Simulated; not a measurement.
# Electron–phonon coupling along the phonon dispersion of Cu

Copper (Cu), cubic, space group Fm3̄m (No. 225), a = 3.630 Å. Computed with PBE: phonons by linear response on 6 × 6 × 6 wavevectors and couplings interpolated to a 36 × 36 × 36 mesh, at the computed lattice constants. The area of each dot shows the half width of that phonon.

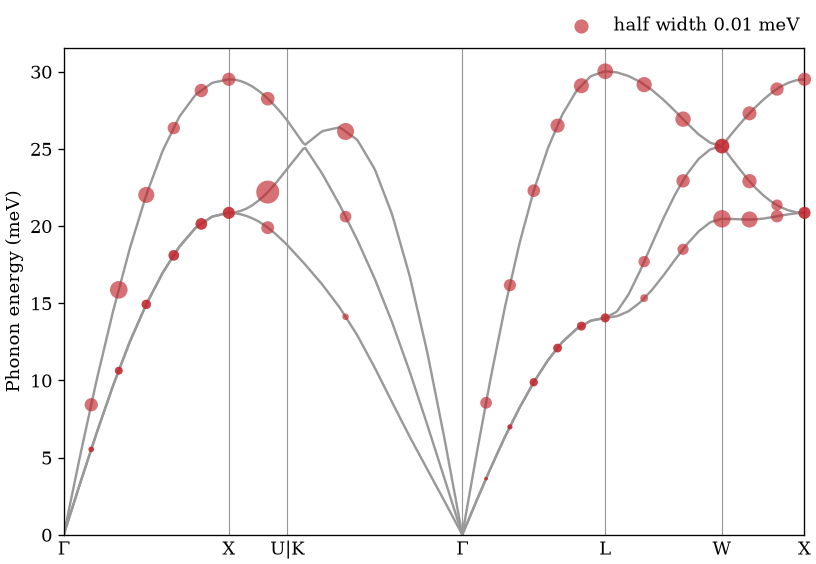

Phonons decay into electron–hole pairs, which gives them a width. The largest half width on these lines is 0.026 meV, for a phonon of 22.2 meV between U and X, about 33 % of the way from U. Dots stand at the 20 wavevectors for which widths are at hand; bare stretches of the lines say nothing on damping. Summed over the whole zone the coupling constant is λ = 0.13. Halving the mesh of the coupling within this run changes λ by 2 %, so it is settled no better than that.

Run time: 26 min on 4 threads of Arm Neoverse V1, shared host (DFPT phonons and electron-phonon coupling, PBE, Cu, 1 atom, k-mesh 24×24×24, cutoff 420 eV, q-mesh 6×6×6, dense mesh 36×36×36).
